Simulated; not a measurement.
**Run report: C$_{2}$H$_{7}$NSe, single-point calculation**

C$_{2}$H$_{7}$NSe, computed with RKS PBE0/aug-cc-pVTZ.

The geometry comes from this level: PBE0-D4/def2-TZVP.

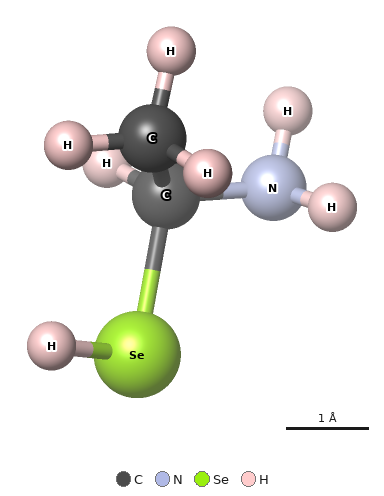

**Figure 1.** The structure as given in the input (ball-and-stick view, seen at a tilt).

Key numbers

| quantity | value |
| --- | --- |
| outcome | converged |
| total energy | −69018.2216 eV |
| SCF solution under orbital rotations | stable |
| hardware | 4 threads of Arm Neoverse V2, 23 GiB of memory available, shared host |
| wall time | 4 s (CPU time 15 s) |
| peak memory | 0.74 GiB |

The input
```yaml
crystal:
  periodic: [false, false, false]
  atoms:
    - {symbol: C, position_ang: [-0.677473, -0.502375, 0.680596]}
    - {symbol: C, position_ang: [0.063477, 0.466164, -0.218487]}
    - {symbol: N, position_ang: [1.465350, 0.647683, 0.067157]}
    - {symbol: Se, position_ang: [0.013289, -0.106669, -2.112320]}
    - {symbol: H, position_ang: [-0.246492, -1.503881, 0.607410]}
    - {symbol: H, position_ang: [-0.599923, -0.167234, 1.720660]}
    - {symbol: H, position_ang: [-1.737615, -0.566040, 0.425499]}
    - {symbol: H, position_ang: [-0.410602, 1.448533, -0.185709]}
    - {symbol: H, position_ang: [1.931609, -0.246269, 0.167459]}
    - {symbol: H, position_ang: [1.593621, 1.174102, 0.922613]}
    - {symbol: H, position_ang: [-1.329843, -0.701011, -2.054278]}
basis:
  gaussian: {orbitals: aug-cc-pVTZ, fitting: {mean_field: cc-pVTZ-jkfit}}
hamiltonian: {xc: {name: PBE0}}
```

Command:
```bash
dft run in.yaml --threads 4 --pin off --events-out ev --progress --plain --max-ram 10444MiB
```

Log
```
Functional definition: PBE0
  name "PBE0"
  cite "Adamo & Barone, J. Chem. Phys. 110, 6158 (1999) doi:10.1063/1.478522"
  cite "Perdew, Burke & Ernzerhof, Phys. Rev. Lett. 77, 3865 (1996) doi:10.1103/PhysRevLett.77.3865"
  parent pbe
  parameter a = 0.25
  parameter kappa = 0.804
  parameter beta = 0.06672455060314922
  exchange = (1 - a)*pbe_x(kappa = kappa, mu = beta*pi^2/3) + a*exact_x
  correlation = pbe_c(beta = beta)
654 factors; integrals over basis functions are off by at most 7.3e-1 eV
mean field evaluation 1: about -69007.3670 eV, gradient 7.1e1 eV
mean field evaluation 2: about -68991.5537 eV, gradient 1.0e2 eV
mean field evaluation 4: about -69018.1228 eV, gradient 6.7e0 eV
mean field evaluation 8: about -69018.2216 eV, gradient 7.7e-2 eV
mean field evaluation 16: about -69018.2216 eV, gradient 4.3e-5 eV
mean field -69018.22159352 eV, -2536.3728613311 hartree, gradient 4.3e-5 eV, S^2 0.000000; 0 other end points of the search recorded, 0 dependent functions left out
reference -69018.22164291 eV, -2536.3728631462 hartree; 30, 30 occupied and 328, 328 virtual orbitals, 654 factors
Total energy: -69018.22164291 eV, -2536.3728631462 hartree
```
